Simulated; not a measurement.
**Geometry relaxation, with input and output: C$_{4}$H$_{11}$NSi (part 1 of 2)**

The run: geometry relaxation of C$_{4}$H$_{11}$NSi, SMILES C=CCN(C)[SiH3]. Method and program: RKS PBE-D4/def2-SVP.

The geometry: force-field start. Figures and captions count atoms from 1; the log counts them from 0 in places.

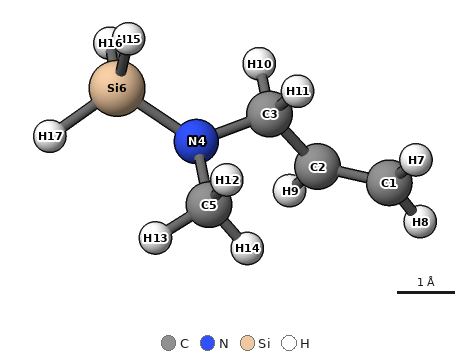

Figure 1. The starting structure (ball-and-stick view, seen at a tilt; atoms are numbered from 1 in the order of the input).

## The input
```yaml
crystal:
  periodic: [false, false, false]
  atoms:
    - {symbol: C, position_ang: [-0.554800, -0.827600, -2.614100]}
    - {symbol: C, position_ang: [-0.497700, 0.174800, -1.698900]}
    - {symbol: C, position_ang: [0.522800, 0.212000, -0.635400]}
    - {symbol: N, position_ang: [0.048100, 0.354800, 0.723700]}
    - {symbol: C, position_ang: [-0.733900, -0.901200, 1.070000]}
    - {symbol: Si, position_ang: [0.846300, 1.217300, 1.947200]}
    - {symbol: H, position_ang: [0.103700, -1.625600, -2.651300]}
    - {symbol: H, position_ang: [-1.347700, -0.722900, -3.383200]}
    - {symbol: H, position_ang: [-1.193400, 1.024400, -1.666800]}
    - {symbol: H, position_ang: [1.189500, 1.080700, -0.830500]}
    - {symbol: H, position_ang: [1.204300, -0.666800, -0.652500]}
    - {symbol: H, position_ang: [-0.022000, -1.725000, 1.233500]}
    - {symbol: H, position_ang: [-1.344300, -0.745600, 2.008100]}
    - {symbol: H, position_ang: [-1.507900, -1.164500, 0.354600]}
    - {symbol: H, position_ang: [2.033600, 0.373300, 2.300600]}
    - {symbol: H, position_ang: [1.261700, 2.546400, 1.411100]}
    - {symbol: H, position_ang: [-0.027300, 1.395200, 3.123800]}
basis:
  gaussian: {orbitals: def2-SVP}
hamiltonian: {xc: pbe, dispersion: d4}
relax: {f_tol: 0.03, max_steps: 200}
```

Run on 4 threads of Arm Neoverse V1, 23 GiB of memory available, shared host.

Launched with:
```bash
dft run in.yaml --threads 4 --pin off --events-out ev --progress --plain --max-ram 11315MiB
```

## What the program printed
```
Functional definition: PBE
  name "PBE"
  cite "Perdew, Burke & Ernzerhof, Phys. Rev. Lett. 77, 3865 (1996) doi:10.1103/PhysRevLett.77.3865"
  parent pbe
  parameter kappa = 0.804
  parameter beta = 0.06672455060314922
  exchange = pbe_x(kappa = kappa, mu = beta*pi^2/3)
  correlation = pbe_c(beta = beta)
1638 factors; their error is unknown
mean field evaluation 1: about -13662.5736 eV, gradient 6.9e1 eV
mean field evaluation 2: about -13633.1286 eV, gradient 1.3e2 eV
mean field evaluation 4: about -13674.7364 eV, gradient 1.2e1 eV
mean field evaluation 8: about -13675.1044 eV, gradient 3.6e-1 eV
mean field evaluation 16: about -13675.0049 eV, gradient 3.8e-3 eV
mean field -13675.00494800 eV, -502.5471625876 hartree, gradient 2.7e-5 eV, S^2 0.000000; 0 other end points of the search recorded, 0 dependent functions left out
the calculation of the forces begins
reference -13675.00498965 eV, -502.5471641184 hartree; 28, 28 occupied and 115, 115 virtual orbitals, 1638 factors
relax step   1: F+E_penalty+E_count = -13675.39437395 eV  Δ(F+E_penalty+E_count) = +0.000e0 eV  max|allowed force component| = 3.319e0 eV/Å  Δτ_max = 0.0000 Å  (31 SCF iters, accepted)
these checks for a lower state are left out or cut short: starts, cluster_reference, orbital_swaps, neighbouring_geometries, increment
1638 factors; their error is unknown
mean field -13675.44059957 eV, -502.5631724875 hartree, gradient 1.5e-5 eV, S^2 0.000000; 0 other end points of the search recorded, 0 dependent functions left out
[... from here on the field's lines of each further geometry are left out, up to the last ...]
relax step   2: F+E_penalty+E_count = -13675.82699939 eV  Δ(F+E_penalty+E_count) = -4.326e-1 eV  max|allowed force component| = 1.105e0 eV/Å  Δτ_max = 0.1743 Å  (31 SCF iters, accepted)
relax step   3: F+E_penalty+E_count = -13675.88096988 eV  Δ(F+E_penalty+E_count) = -5.397e-2 eV  max|allowed force component| = 5.183e-1 eV/Å  Δτ_max = 0.1246 Å  (30 SCF iters, accepted)
relax step   4: F+E_penalty+E_count = -13675.87740850 eV  Δ(F+E_penalty+E_count) = +3.561e-3 eV  max|allowed force component| = 3.861e-1 eV/Å  Δτ_max = 0.2000 Å  (30 SCF iters, rejected (line search))
relax step   5: F+E_penalty+E_count = -13675.89293474 eV  Δ(F+E_penalty+E_count) = -1.196e-2 eV  max|allowed force component| = 1.899e-1 eV/Å  Δτ_max = 0.1000 Å  (31 SCF iters, accepted)
relax step   6: F+E_penalty+E_count = -13675.90800512 eV  Δ(F+E_penalty+E_count) = -1.507e-2 eV  max|allowed force component| = 9.932e-2 eV/Å  Δτ_max = 0.1000 Å  (31 SCF iters, accepted)
relax step   7: F+E_penalty+E_count = -13675.90983761 eV  Δ(F+E_penalty+E_count) = -1.832e-3 eV  max|allowed force component| = 1.249e-1 eV/Å  Δτ_max = 0.0637 Å  (31 SCF iters, accepted)
relax step   8: F+E_penalty+E_count = -13675.90390817 eV  Δ(F+E_penalty+E_count) = +5.929e-3 eV  max|allowed force component| = 4.984e-1 eV/Å  Δτ_max = 0.0459 Å  (31 SCF iters, rejected (line search))
relax step   9: F+E_penalty+E_count = -13675.91246919 eV  Δ(F+E_penalty+E_count) = -2.632e-3 eV  max|allowed force component| = 5.425e-2 eV/Å  Δτ_max = 0.0223 Å  (32 SCF iters, accepted)
relax step  10: F+E_penalty+E_count = -13675.91313490 eV  Δ(F+E_penalty+E_count) = -6.657e-4 eV  max|allowed force component| = 5.486e-2 eV/Å  Δτ_max = 0.0215 Å  (32 SCF iters, accepted)
relax step  11: F+E_penalty+E_count = -13675.91372563 eV  Δ(F+E_penalty+E_count) = -5.907e-4 eV  max|allowed force component| = 3.094e-2 eV/Å  Δτ_max = 0.0355 Å  (31 SCF iters, accepted)
relax step  12: F+E_penalty+E_count = -13675.91395681 eV  Δ(F+E_penalty+E_count) = -2.312e-4 eV  max|allowed force component| = 4.812e-2 eV/Å  Δτ_max = 0.0539 Å  (31 SCF iters, accepted)
relax step  13: F+E_penalty+E_count = -13675.91418135 eV  Δ(F+E_penalty+E_count) = -2.245e-4 eV  max|allowed force component| = 4.555e-2 eV/Å  Δτ_max = 0.0407 Å  (31 SCF iters, accepted)
the calculation of the forces begins
reference -13675.52921688 eV, -502.5664291137 hartree; 28, 28 occupied and 115, 115 virtual orbitals, 1638 factors
relax step  14: F+E_penalty+E_count = -13675.91440516 eV  Δ(F+E_penalty+E_count) = -2.238e-4 eV  max|allowed force component| = 2.059e-2 eV/Å  Δτ_max = 0.0145 Å  (33 SCF iters, accepted)
1638 factors; their error is unknown
mean field evaluation 128: about -13675.5292 eV, gradient 5.4e-3 eV
```

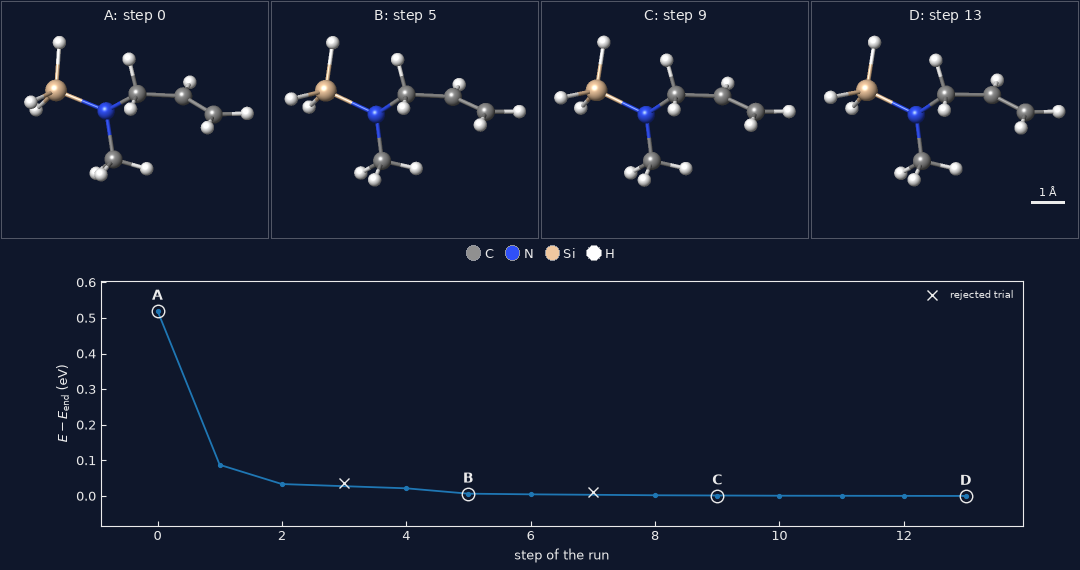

Figure 2. Frames of the relaxation (ball-and-stick view, seen at a tilt) above the curves, on which the letters mark them (the first geometry is step 0 here and step 1 in the log).

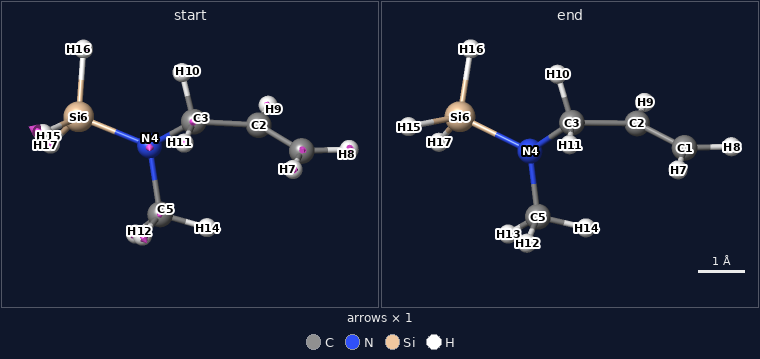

Figure 3. Before (left) and after (right) the relaxation, at one scale (ball-and-stick view, seen at a tilt). The pink arrows give the displacements, at true length. The largest move after the best rigid fit is that of H15, 0.44 Å. By element the largest moves are H 0.44 Å, N 0.16 Å, C 0.15 Å, Si 0.04 Å. Distances before and after: C1–H7 1.035 → 1.104 Å, N4–C5 1.520 → 1.454 Å, N4–Si6 1.696 → 1.751 Å, C2–C3 1.474 → 1.509 Å. Among the angles that change: N4–Si6–H15 104.9° → 115.7°, C3–N4–C5 107.5° → 114.7°, C2–C1–H8 115.3° → 121.8°. The energy falls by 0.520 eV in 13 geometry steps. Largest force component: 3.3 eV/Å at the start, 0.021 eV/Å at the end. The line search rejected the trial steps at points 3, 7 (counted from 0) and went back. (Atoms are counted from 1 in the order of the input.)

```
mean field -13675.52917542 eV, -502.5664275902 hartree, gradient 2.7e-5 eV, S^2 0.000000; 1 other end points of the search recorded, 0 dependent functions left out
the calculation of the forces begins
reference -13675.52921688 eV, -502.5664291137 hartree; 28, 28 occupied and 115, 115 virtual orbitals, 1638 factors
Total energy: -13675.91444662 eV, -502.5805860454 hartree
Atom 0 at    -0.646095    -0.718977    -2.648678 Å, force    -0.001315    -0.008018     0.000037 eV/Å
Atom 1 at    -0.451819     0.201741    -1.689565 Å, force    -0.012765     0.006826     0.000071 eV/Å
Atom 2 at     0.626136     0.136268    -0.635467 Å, force     0.009975     0.003449     0.001111 eV/Å
Atom 3 at     0.084884     0.200228     0.719295 Å, force     0.006267     0.001202     0.010065 eV/Å
Atom 4 at    -0.701930    -0.956929     1.114759 Å, force     0.000104     0.003817    -0.002256 eV/Å
Atom 5 at     0.813400     1.230144     1.933678 Å, force    -0.005398    -0.009664    -0.004843 eV/Å
Atom 6 at    -0.003479    -1.614135    -2.721280 Å, force    -0.008432     0.020590     0.001927 eV/Å
Atom 7 at    -1.443692    -0.613673    -3.401022 Å, force     0.004001    -0.002250     0.004049 eV/Å
Atom 8 at    -1.117750     1.082822    -1.623659 Å, force     0.017646    -0.018771    -0.006703 eV/Å
Atom 9 at     1.313700     1.000797    -0.775820 Å, force    -0.006375    -0.004150     0.002066 eV/Å
Atom 10 at     1.244002    -0.784450    -0.793770 Å, force    -0.003513     0.005021    -0.001549 eV/Å
Atom 11 at    -0.096103    -1.895078     1.184769 Å, force     0.000015    -0.001718     0.000702 eV/Å
Atom 12 at    -1.171392    -0.784881     2.104640 Å, force     0.000042     0.000582     0.000590 eV/Å
Atom 13 at    -1.518905    -1.149686     0.385100 Å, force     0.000097     0.000178    -0.001386 eV/Å
Atom 14 at     2.043951     0.669129     2.621149 Å, force     0.001095     0.002472    -0.002720 eV/Å
Atom 15 at     1.218247     2.513252     1.260041 Å, force     0.001430    -0.001517    -0.000072 eV/Å
Atom 16 at    -0.212152     1.483128     3.005731 Å, force    -0.002874     0.001952    -0.001090 eV/Å
Dipole moment:    -0.045297    -0.114547    -0.092809 e Å
```

## Trajectory as extended XYZ (Å, eV, eV/Å), 14 frames, from step=1 to step=14
```
17
Properties=species:S:1:pos:R:3:forces:R:3 step=1 energy=-13675.39437
C    -0.5548   -0.8276   -2.6141   -2.5389   3.3193   0.0936
C    -0.4977    0.1748   -1.6989    0.0677  -1.1390  -0.4509
C     0.5228    0.2120   -0.6354    1.6102   0.6716   0.7823
N     0.0481    0.3548    0.7237   -3.0832  -2.0229  -1.0292
C    -0.7339   -0.9012    1.0700    0.4340   1.8892   1.6335
Si    0.8463    1.2173    1.9472    0.7443   0.1202   0.2275
H     0.1037   -1.6256   -2.6513    1.6833  -2.0357   0.0200
H    -1.3477   -0.7229   -3.3832    0.2829  -0.3719  -0.0175
H    -1.1934    1.0244   -1.6668   -0.2904   0.0120  -0.2549
H     1.1895    1.0807   -0.8305    0.1143   0.1481  -0.1243
H     1.2043   -0.6668   -0.6525    0.0828  -0.3079  -0.4973
H    -0.0220   -1.7250    1.2335    0.0116  -0.5589  -0.0228
H    -1.3443   -0.7456    2.0081    0.6334  -0.0183  -0.2289
H    -1.5079   -1.1645    0.3546   -0.1099  -0.0859  -0.9636
H     2.0336    0.3733    2.3006    0.4827   0.1802   0.4842
H     1.2617    2.5464    1.4111    0.1616   0.1785  -0.0446
H    -0.0273    1.3952    3.1238   -0.2863   0.0215   0.3930
17
Properties=species:S:1:pos:R:3:forces:R:3 step=2 energy=-13675.82700
C    -0.5611   -0.7941   -2.6592   -0.9552   0.9322   0.1341
C    -0.5025    0.1659   -1.7132    0.1492  -0.3702  -0.2147
C     0.5425    0.2128   -0.6476    0.6102   0.1529   0.3917
N     0.0079    0.3233    0.7059   -1.1047  -1.0191  -0.2525
C    -0.7472   -0.8925    1.1141    0.2338   0.8948   0.2187
Si    0.8414    1.1838    1.9420    0.7679   0.2871   0.4513
H     0.1002   -1.6534   -2.6660    0.4576  -0.4097  -0.0454
H    -1.3485   -0.7220   -3.4304    0.1440  -0.1987  -0.0433
H    -1.2218    1.0014   -1.6837   -0.0933   0.0104  -0.1396
H     1.1935    1.1006   -0.8342   -0.0557  -0.0024   0.0312
H     1.2241   -0.6726   -0.7315   -0.0329  -0.0408  -0.1272
H    -0.0683   -1.7654    1.2364   -0.0610  -0.2043  -0.0087
H    -1.2905   -0.7203    2.0775    0.2662  -0.0065  -0.2329
H    -1.5151   -1.1252    0.3567   -0.0673  -0.1488  -0.1822
H     2.0976    0.4655    2.4340   -0.1048   0.1030   0.0216
H     1.2799    2.5188    1.4120   -0.0025   0.0423  -0.0692
H    -0.0512    1.3733    3.1269   -0.1517  -0.0222   0.0671
17
Properties=species:S:1:pos:R:3:forces:R:3 step=3 energy=-13675.88097
C    -0.6107   -0.7991   -2.6412    0.5183   0.0470  -0.2983
C    -0.5006    0.1594   -1.7051   -0.0051  -0.0818   0.0573
C     0.5643    0.1976   -0.6384    0.1071   0.0601  -0.0209
N     0.0062    0.2932    0.7103   -0.0825  -0.3010  -0.0885
C    -0.7540   -0.8865    1.1235    0.0854   0.1513  -0.1476
Si    0.8603    1.1849    1.9440    0.2094   0.1415   0.2420
H     0.1707   -1.5916   -2.7480   -0.4601   0.1684   0.1771
H    -1.3800   -0.7387   -3.4271   -0.0377  -0.1025   0.0267
H    -1.2246    0.9943   -1.6756   -0.0608  -0.0543   0.0516
H     1.2049    1.0941   -0.8110   -0.0265  -0.0218   0.0249
H     1.2365   -0.6936   -0.7585   -0.0428   0.0418   0.0189
H    -0.1180   -1.8013    1.2374   -0.0346   0.0153   0.0017
H    -1.2576   -0.6915    2.0913   -0.0275  -0.0368   0.0028
H    -1.5316   -1.1165    0.3635   -0.0287  -0.0420   0.0660
H     2.1136    0.5058    2.4907   -0.1069   0.0618  -0.0607
H     1.2798    2.5166    1.3767   -0.0152  -0.0516  -0.0166
H    -0.0780    1.3727    3.1072    0.0082   0.0047  -0.0362
17
Properties=species:S:1:pos:R:3:forces:R:3 step=4 energy=-13675.87741 accepted=F
C    -0.5614   -0.7609   -2.6626   -0.2938  -0.0518   0.1106
C    -0.4843    0.1462   -1.6753   -0.2596   0.2008  -0.0057
C     0.6075    0.1993   -0.6398   -0.1116   0.0043   0.0943
N     0.0457    0.2539    0.7053    0.1552   0.1978   0.3861
C    -0.7800   -0.8847    1.0758    0.0347  -0.0842   0.0310
Si    0.8792    1.1942    1.9503   -0.2018  -0.2021  -0.2423
H     0.1663   -1.5814   -2.7336    0.2078  -0.0093  -0.1400
H    -1.3983   -0.7704   -3.3808    0.0596   0.0297   0.0143
H    -1.3036    0.8884   -1.5253    0.3206  -0.0670  -0.1838
H     1.2267    1.1166   -0.7708   -0.0359  -0.0235  -0.1411
H     1.2928   -0.6728   -0.7937    0.0532  -0.0212   0.0382
H    -0.1964   -1.8381    1.1608   -0.0687   0.0119  -0.0283
H    -1.2688   -0.7048    2.0544    0.0123   0.0163   0.0278
H    -1.5906   -1.0569    0.3293    0.1219   0.0228   0.0532
H     2.1258    0.5509    2.5194    0.0277  -0.0229   0.0297
H     1.2957    2.5010    1.3357   -0.0026   0.0177  -0.0298
H    -0.0752    1.4194    3.0909   -0.0190  -0.0192  -0.0141
```

The run behind this (17 atoms in its input) took 32 s of wall time on 4 threads of Arm Neoverse V1. The machine was shared, so the time is rough. The program was a development build.
